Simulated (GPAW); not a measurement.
# SnS2 (Berndtite-2T): one start, several treatments of the self-energy

Aim: compare treatments of exchange, screening and correlation for the gap of SnS2 (Berndtite-2T).

Main program and level: GPAW 26.7.0; PBE and many-body steps on it, plane waves.

The database entry behind the starting cell differs from later determinations by our own check (c about 0.5 % short), so it need not match the best structure at ambient conditions.

## Step 1: The starting structure

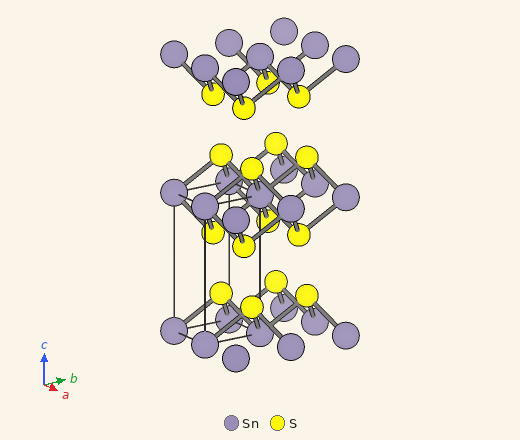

The cell as given, slightly off an axis (tin purple, sulfur yellow). 2×2×2 cells are drawn. Bonds to atoms that aren't drawn are left out. Some periodic images of atoms are drawn too.

Coordinates:

```cif
data_structure
_symmetry_space_group_name_H-M 'P-3m1'
_symmetry_Int_Tables_number 164
_cell_length_a 3.6390
_cell_length_b 3.6390
_cell_length_c 5.8680
_cell_angle_alpha 90.000
_cell_angle_beta 90.000
_cell_angle_gamma 120.000
_cell_volume 67.30
loop_
_atom_site_label
_atom_site_type_symbol
_atom_site_symmetry_multiplicity
_atom_site_Wyckoff_symbol
_atom_site_fract_x
_atom_site_fract_y
_atom_site_fract_z
_atom_site_occupancy
Sn1 Sn 1 a 0.00000 0.00000 0.00000 1
S1 S 2 d 0.33333 0.66667 0.25000 1
```

The cell and positions come from the Crystallography Open Database and are kept as given unless a step says otherwise.

## Step 2: Empty states on the mesh, 6×6×4 mesh, 162 bands

This step: GPAW 26.7.0; DFT, PBE, plane waves, PAW.

The sums over transitions need many empty states on a uniform mesh; this step solves for them.

File run.py:

```python
import json
import numpy as np
from gpaw.mpi import world
from gpaw import GPAW

calc = GPAW('gs.gpw').fixed_density(kpts={'size': (6, 6, 4), 'gamma': True},
    parallel={'domain': 1, 'band': 1},
    txt='nscf.txt')
calc.diagonalize_full_hamiltonian(nbands=162)
calc.write('full.gpw', mode='all')
res = {}
kpts = calc.get_ibz_k_points()
res['kpts'] = kpts
res['eigenvalues'] = [calc.get_eigenvalues(kpt=k) for k in range(len(kpts))]
res['n_electrons'] = calc.get_number_of_electrons()

if world.rank == 0:
    with open('result.json', 'w') as f:
        json.dump(res, f, default=lambda x: x.tolist())
```

The run is started by

```
$ mpirun -n 4 gpaw python run.py
```

Numbers of over 12 decimals in the logs are rounded to 6 here.

Output:

```text
Diagonalizing LCAO Hamiltonian
Converting LCAO to pw mode
convergence criteria:
- Maximum integral of absolute [eigenst]ate change: 4e-08 eV^2 / valence electron
maximum number of iterations: 100

SCF iterations
|iter     |     time |      energy | eigst |  dens |
|iter:   1|  |             | +0.76 |       |
|iter:   2|  |             | -0.58 |       |
|iter:   3|  |             | -1.94 |       |
[...]
|iter:   7|  |             | -6.05 |       |
|iter:   8|  |             | -7.07 |       |
|iter:   9|  |             | -7.66c|       |
SCF steps: 9
  __  _  _
 | _ |_)|_||  |
 |__||  | ||/\| - 26.7.0

Input parameters:
  mode=PW(ecut=450.000000),
  convergence={'density': 1e-06, 'bands': -3},
  gpts=array([18, 18, 30]),
  kpts=MonkhorstPack(size=(6, 6, 4), gamma=True),
  maxiter=100,
  nbands=20,
  occupations=Occupations(name='fermi-dirac', width=0.001, fixmagmom=False),
  parallel={'domain': 1, 'band': 1},
  xc=XC(name='PBE')
Matrix size: 1466x1466
# Writing to full.gpw (mode='all')
  [... matrices ...]

timing:  # [seconds]
  Total: 20.851  # ━━━━━━━━━━━━━━━━━━━━━━━━━━━━━━━━━━━━━━━━━━━━━━━━━━━━━━━━━━
```

Elapsed: 26 s, on 4 MPI ranks of Arm Neoverse V1, shared host; peak memory 1.4 GiB; 1.7 min of CPU time.

This step gave:

- gap: 1.477 eV
- k of the valence top: 0, 0, 0
- k of the conduction bottom: 0.5, 0.5, 0.25
- least direct gap: 1.953 eV
- k points computed: 24
- lowest point of the top converged band, above the valence top: 87.8059 eV

On this mesh the gap is 1.477 eV.

## Step 3: G0W0, Godby-Needs plasmon pole

G0W0 replaces the xc potential by the self-energy, built once from these orbitals. Only a window of levels is corrected, while the sums run over the empty bands that the input names.

This step: G0W0 with a vertex from the rALDA kernel on PBE, plane waves, PAW.

File run.py:

```python
import json
import numpy as np
from gpaw.mpi import world
from gpaw.response.g0w0 import G0W0

gw = G0W0('full.gpw',
    filename='gw',
    kpts=[0, 22],
    bands=(11, 15),
    ecut=100,
    nbands=152,
    integrate_gamma='WS',
    ppa=True,
    xc='rALDA',
    fxc_mode=None,
    fxc_modes=['GWP', 'GWS', 'GWG'],
    do_GW_too=True)
gw.calculate()
res = {mode: {k: v for k, v in r.items() if k != 'sigma_eskwn'}
       for mode, r in gw.all_results.items()}

if world.rank == 0:
    with open('result.json', 'w') as f:
        json.dump(res, f, default=lambda x: x.tolist())
```

The run is started by

```
$ mpirun -n 4 gpaw python run.py
```

Output:

```text
Using integrator: PointIntegrator
FrequencyGridDescriptor(from 0.000+0.000j to 0.000+27.211j eV, 2 points)
Nonperiodic BCs:  [False False False]
Using integrator: PointIntegrator
FrequencyGridDescriptor(from 0.000+0.000j to 0.000+27.211j eV, 2 points)
Nonperiodic BCs:  [False False False]
  ___  _ _ _
 |   || | | |
 | | || | | |
 |__ ||_____|
 |___|

BZ k-points: Symmetries present (total): 12

  [... matrices ...]
144 k-points: 6 x 6 x 4 Monkhorst-Pack grid + [1/12,1/12,1/8]
24 k-points in the irreducible part of the Brillouin zone
       k-points in crystal coordinates                weights
   0:     0.00000000    0.00000000    0.00000000          1/144
   1:     0.00000000    0.00000000    0.25000000          2/144
   2:     0.00000000    0.00000000    0.50000000          1/144
   3:     0.16666667    0.00000000   -0.25000000          6/144
   4:     0.16666667    0.00000000    0.00000000          6/144
   5:     0.16666667    0.00000000    0.25000000          6/144
   6:     0.16666667    0.00000000    0.50000000          6/144
   7:     0.33333333   -0.16666667    0.00000000          6/144
   8:     0.33333333   -0.16666667    0.25000000         12/144
   9:     0.33333333   -0.16666667    0.50000000          6/144
          ...
  23:     0.50000000    0.50000000    0.50000000          3/144

Distributing spins, k-points and bands (1 x 2 x 4) over 4 processes
Number of blocks: 1

Quasi particle states:
k-points (IBZ indices): [0, 22]
Band range: (11, 15)
  [... matrices ...]
Computational parameters:
Plane wave cut-off: 100 eV
Number of bands: 152
Coulomb cutoff: None
Broadening: 0.1 eV

fxc modes: GW, GWG, GWP, GWS
Kernel: rALDA
Using Godby-Needs plasmon-pole approximation:
  Fitting energy: i*E0, E0 = 1.000 Hartree
Summing all q:

Calculating screened Coulomb potential
No Coulomb truncation
FrequencyGridDescriptor(from 0.000+0.000j to 0.000+27.211j eV, 2 points)
Removing empty qpoint cache files...

Calculating chi0 body with:
    Ground state adapter containing:
    Number of spins: 1
    Number of kpoints: 144
    Number of irreducible kpoints: 24
    Number of completely occupied states: 13
    Number of partially occupied states: 13
    Occupied states memory: 1.928101 M / cpu

    Linear response parametrization:
    q_c: [1.3877787807814457e-17, 1.3877787807814457e-17, 0.0]
    Number of frequency points: 2
    Planewave cutoff: 100.0
    Number of bands: 152
    Number of planewaves: 147
    Broadening (eta): 1e-06
    comm.size: 4
    kncomm.size: 4
    blockcomm.size: 1

    Memory estimate of potentially large arrays:
        chi0_wGG: 0.659454 M / cpu
Integrating chi0 body.

Symmetries of q_c:
    Direct symmetries (Uq -> q): 12
    Indirect symmetries (TUq -> q): 0
In total 12 allowed symmetries.

  [... matrices ...]
24 groups of equivalent kpoints. 83.333333% reduction.

Integral kind: response function
Integrating chi0 head and wings.

Symmetries of q_c:
    Direct symmetries (Uq -> q): 12
    Indirect symmetries (TUq -> q): 0
In total 12 allowed symmetries.

  [... matrices ...]
24 groups of equivalent kpoints. 83.333333% reduction.

Integral kind: response function wings
Calculating rALDA kernel at 100.0 eV cutoff
q point 0 complete
q point 1 complete
q point 2 complete
q point 3 complete
q point 4 complete
q point 5 complete
[...]
q point 9 complete
q point 10 complete
q point 11 complete
[... the further q-points ...]

Results:
f:      Occupation numbers
eps:     KS-eigenvalues [eV]
vxc:     KS vxc [eV]
exx:     Exact exchange [eV]
sigma:   Self-energies [eV]
dsigma:  Self-energy derivatives
Z:       Renormalization factors
qp:      QP-energies [eV]

k-point 0 (0): (0.000, 0.000, 0.000)                GWP
band       f     eps     vxc     exx   sigma  dsigma       Z      qp
                                                                  GWP
  11   1.000   4.410 -15.939 -18.320   1.849  -0.316   0.760   4.005
  12   1.000   4.786 -15.788 -18.448   2.042  -0.319   0.758   4.318
  13   0.000   6.766 -15.586 -11.770  -3.259  -0.262   0.793   7.207
  14   0.000   8.428 -12.204  -7.838  -4.082  -0.245   0.803   8.657
                                                                  GWS
  11   1.000   4.410 -15.939 -18.320   2.150  -0.273   0.785   4.228
  12   1.000   4.786 -15.788 -18.448   2.378  -0.277   0.783   4.566
[...]
GWG
[...]
GW
[...]
k-point 1 (22): (0.500, 0.500, 0.250)                GWP
band       f     eps     vxc     exx   sigma  dsigma       Z      qp
                                                                  GWP
[...]
GWS
[...]
GWG
[...]
GW
[...]
12   1.000   4.310 -15.700 -18.210   1.929  -0.298   0.770   3.862
  13   0.000   6.263 -14.352 -10.713  -3.032  -0.253   0.798   6.748
  14   0.000   9.347 -11.906  -7.410  -4.056  -0.237   0.808   9.702
```

The job ended after 8.9 min (4 MPI ranks; peak memory 2.9 GiB; 36 min of CPU time).

Numbers from this step:

| Property | Result |
| --- | --- |
| gap with the vertex in the polarisability | 2.351 eV |
| gap with the vertex in the self-energy | 2.504 eV |
| gap with the vertex in both | 2.438 eV |
| G0W0 gap on the points computed | 2.417 eV |
| least direct G0W0 gap on the computed points | 2.886 eV |
| Z at the valence top | 0.7687 |
| Z at the conduction bottom | 0.7982 |
| starting gap on the mesh | 1.477 eV |
| k of the valence top | 0, 0, 0 |
| k of the conduction bottom | 0.5, 0.5, 0.25 |

The gap on the mesh goes from 1.48 eV to 2.42 eV, a correction of +0.94 eV.

## Step 4: G0W0 with rALDA vertex

Changes to run.py since step 3:

```diff
@@ -9,4 +9,4 @@
     bands=(11, 15),
-    ecut=100,
-    nbands=152,
+    ecut=60,
+    nbands=71,
     integrate_gamma='WS',
@@ -14,5 +14,3 @@
     xc='rALDA',
-    fxc_mode=None,
-    fxc_modes=['GWP', 'GWS', 'GWG'],
-    do_GW_too=True)
+    fxc_mode='GWG')
 gw.calculate()
```

The run is started by

```
$ mpirun -n 4 gpaw python run.py
```

Output:

```text
Using integrator: PointIntegrator
FrequencyGridDescriptor(from 0.000+0.000j to 0.000+27.211j eV, 2 points)
Nonperiodic BCs:  [False False False]
Using integrator: PointIntegrator
FrequencyGridDescriptor(from 0.000+0.000j to 0.000+27.211j eV, 2 points)
Nonperiodic BCs:  [False False False]
  ___  _ _ _
 |   || | | |
 | | || | | |
 |__ ||_____|
 |___|

BZ k-points: Symmetries present (total): 12

  [... matrices ...]
144 k-points: 6 x 6 x 4 Monkhorst-Pack grid + [1/12,1/12,1/8]
24 k-points in the irreducible part of the Brillouin zone
       k-points in crystal coordinates                weights
   0:     0.00000000    0.00000000    0.00000000          1/144
   1:     0.00000000    0.00000000    0.25000000          2/144
   2:     0.00000000    0.00000000    0.50000000          1/144
[...]
9:     0.33333333   -0.16666667    0.50000000          6/144
          ...
  23:     0.50000000    0.50000000    0.50000000          3/144

Distributing spins, k-points and bands (1 x 2 x 4) over 4 processes
Number of blocks: 1

Quasi particle states:
k-points (IBZ indices): [0, 22]
Band range: (11, 15)
  [... matrices ...]
Computational parameters:
Plane wave cut-off: 60 eV
Number of bands: 71
Coulomb cutoff: None
Broadening: 0.1 eV

fxc modes: GWG
Kernel: rALDA
Using Godby-Needs plasmon-pole approximation:
  Fitting energy: i*E0, E0 = 1.000 Hartree
Summing all q:

Calculating screened Coulomb potential
No Coulomb truncation
FrequencyGridDescriptor(from 0.000+0.000j to 0.000+27.211j eV, 2 points)
Removing empty qpoint cache files...

Calculating chi0 body with:
    Ground state adapter containing:
    Number of spins: 1
    Number of kpoints: 144
    Number of irreducible kpoints: 24
    Number of completely occupied states: 13
    Number of partially occupied states: 13
    Occupied states memory: 1.928101 M / cpu

    Linear response parametrization:
    q_c: [1.3877787807814457e-17, 1.3877787807814457e-17, 0.0]
    Number of frequency points: 2
    Planewave cutoff: 60.0
    Number of bands: 71
    Number of planewaves: 67
    Broadening (eta): 1e-06
    comm.size: 4
    kncomm.size: 4
    blockcomm.size: 1

    Memory estimate of potentially large arrays:
        chi0_wGG: 0.136993 M / cpu
Integrating chi0 body.

Symmetries of q_c:
    Direct symmetries (Uq -> q): 12
    Indirect symmetries (TUq -> q): 0
In total 12 allowed symmetries.

  [... matrices ...]
24 groups of equivalent kpoints. 83.333333% reduction.

Integral kind: response function
Integrating chi0 head and wings.

Symmetries of q_c:
    Direct symmetries (Uq -> q): 12
    Indirect symmetries (TUq -> q): 0
In total 12 allowed symmetries.

  [... matrices ...]
24 groups of equivalent kpoints. 83.333333% reduction.

Integral kind: response function wings
Calculating rALDA kernel at 60.0 eV cutoff
q point 0 complete
q point 1 complete
q point 2 complete
[...]
q point 10 complete
q point 11 complete
[... the further q-points ...]

Results:
f:      Occupation numbers
eps:     KS-eigenvalues [eV]
vxc:     KS vxc [eV]
exx:     Exact exchange [eV]
sigma:   Self-energies [eV]
dsigma:  Self-energy derivatives
Z:       Renormalization factors
qp:      QP-energies [eV]

k-point 0 (0): (0.000, 0.000, 0.000)                GWG
band       f     eps     vxc     exx   sigma  dsigma       Z      qp
                                                                  GWG
  11   1.000   4.410 -15.939 -18.320   2.353  -0.281   0.781   4.388
  12   1.000   4.786 -15.788 -18.448   2.617  -0.284   0.779   4.753
  13   0.000   6.766 -15.586 -11.770  -2.624  -0.232   0.812   7.734
[...]
k-point 1 (22): (0.500, 0.500, 0.250)                GWG
band       f     eps     vxc     exx   sigma  dsigma       Z      qp
                                                                  GWG
[...]
13   0.000   6.263 -14.352 -10.713  -2.515  -0.238   0.808   7.171
  14   0.000   9.347 -11.906  -7.410  -3.482  -0.225   0.817  10.175
```

It took 2.4 min on 4 MPI ranks; peak memory 1.8 GiB; 9.5 min of CPU time.

Numbers from this step:

```
quasiparticle gap on the points computed              : 2.418 eV
least direct quasiparticle gap on the computed points : 2.925 eV
Z at the valence top                                  : 0.7788
Z at the conduction bottom                            : 0.8079
starting gap on the mesh                              : 1.477 eV
k of the valence top                                  : 0, 0, 0
k of the conduction bottom                            : 0.5, 0.5, 0.25
```

Against G0W0 in GPAW (6×6×4 mesh, 152 bands, screening to 100 eV, Godby-Needs plasmon pole), the gap moves by +0.001 eV.

## Step 5: The runs together

Times are wall times on 4 MPI ranks of Arm Neoverse V1, shared host, good to a factor of about two.

```
                           run   mesh  bands  screening cutoff (eV)  DFT gap (eV)  gap on the mesh (eV)  direct (eV)     time
G0W0, Godby-Needs plasmon pole  6×6×4    152                    100         1.477                 2.417        2.886  8.9 min
        G0W0 with rALDA vertex  6×6×4     71                     60         1.477                 2.418        2.925  2.4 min
```

## Step 6: Outcome

| Item | Value |
| --- | --- |
| G0W0, Godby-Needs plasmon pole | 2.417 eV |
| G0W0 with rALDA vertex | 2.418 eV |
| known limits | not at the basis limit; no spin-orbit coupling |

What this shows: G0W0 with rALDA vertex: +0.001 eV against G0W0, Godby-Needs plasmon pole, at other bands or cutoff, so not like for like. With the rALDA kernel as a vertex the gap is 2.35 eV (in the polarisability), 2.50 eV (in the self-energy) and 2.44 eV (in both), against 2.42 eV without. Bands and cutoff are finite, so the gap is not at the basis limit. The miss can reach some tenths of an eV and take either sign; the mesh is an error of its own. These stock PAW sets were not made for GW. In the G0W0 runs levels were corrected at 2 k points alone, so a gap called «on the mesh» is the least over those, and an edge elsewhere would be missed. The many-body steps are scalar-relativistic: spin-orbit coupling is not in them.

[Paths, hosts, dates, memory and timing lines, banners, echoed tables and standing remarks are left out of the program output.]

[Logs are printed without paths, hosts, clocks, repeated set-up lines and the standing remarks that a program may print on its own settings, such as how far it seeks lower states.]

[Runs of the session that timed out or met a known fault of the program may be left out.]

[Hosts, paths, dates, database ids (printed as entryN), source tags and the programs' standing remarks are cut or masked in the printed files.]
